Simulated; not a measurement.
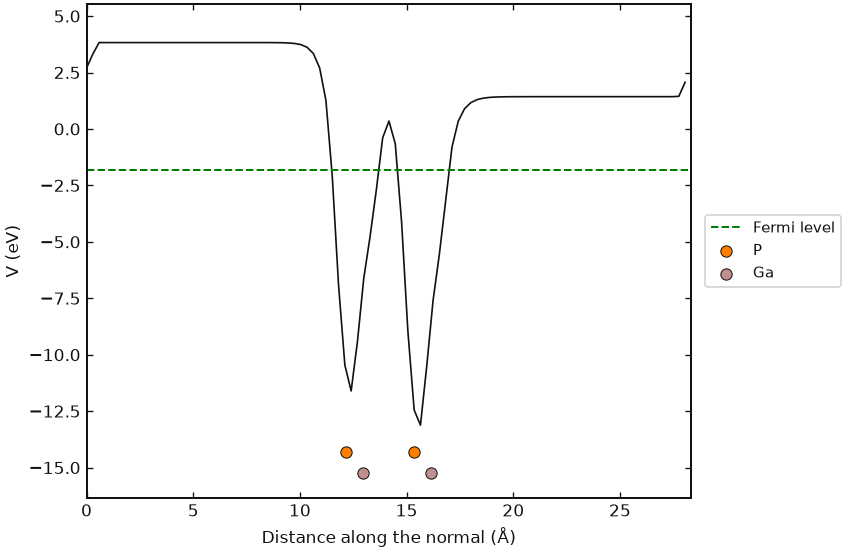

Plane-averaged electrostatic potential energy of an electron across the slab; circles at the bottom mark the heights of the atoms.

System: GaP (slab), 4 atoms in the cell; a = 3.87 Å, b = 3.87 Å, c = 28.35 Å, α = 90.00°, β = 90.00°, γ = 120.00°.

Computed with an electronic-structure code: DFT PBE, scalar-relativistic, plane waves, PAW, no spin polarisation, 9×9×1 k mesh, 420 eV cutoff, Gaussian smearing of 0.05 eV.

> What is the work function?

The work function is 3.26 eV at the right face and 5.65 eV at the left.

> Do the two faces differ, and what does that say about the slab's dipole?

The vacuum level is 2.40 eV higher at the left than at the right, so the slab carries a dipole along its normal; the ramp in the vacuum, at or near the edge of the plot, is the dipole correction that keeps each side flat.

> How thick are slab and vacuum?

The outermost atoms are 4.0 Å apart, which leaves 24.3 Å of vacuum in a cell 28.3 Å high.

The atoms aren't at rest in this cell (largest force 1.3 eV/Å), so the relaxed material can differ.

The PBE single point behind this (4 atoms in its input) took 3.7 s of wall time on 4 threads of Intel Xeon 6975P-C (Granite Rapids), with a peak memory of 0.74 GiB. The host was shared with other jobs. The program was a development build.
